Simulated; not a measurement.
# Absorption coefficient of AgBr

AgBr in the cubic space group Fm3̄m, with a = 5.740 Å. The response was computed with PBE, for independent particles, on a mesh of 10 × 10 × 10 k-points, with Gaussian lines of 0.25 eV full width. The curve follows from the dielectric function.

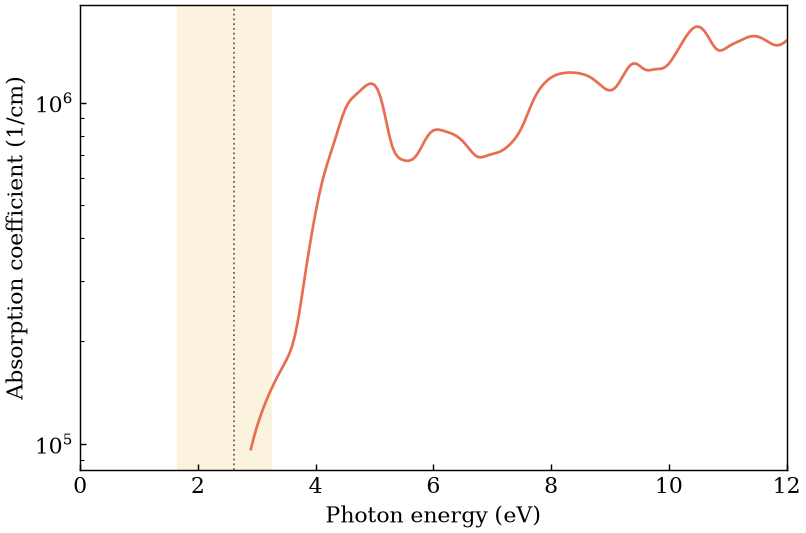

The dotted line marks the smallest vertical gap on the mesh, 2.61 eV. The absorption curve is drawn from 2.9 eV on, since nearer the gap the width of the lines shapes it. At 4.0 eV the coefficient is 480000 per cm, so the intensity falls to 1/e within 21.0 nm. Visible light is shaded.

Small bumps, above all near the onset, can be left over from the k-mesh. The attraction between electron and hole is left out; it would move strength to lower energies. Local fields are left out too. The smallest gap of all, 0.75 eV on the mesh, is indirect; the weak absorption that sets in there needs phonons and is missing here. PBE as a rule gives too small gaps, so direct absorption probably starts at a higher energy in the real crystal.

Run time: 7.9 s on 4 threads of Arm Neoverse V1, shared host (SCF and optical response, PBE, AgBr, 2 atoms, k-mesh 7×7×7, cutoff 420 eV, dense mesh 10×10×10).
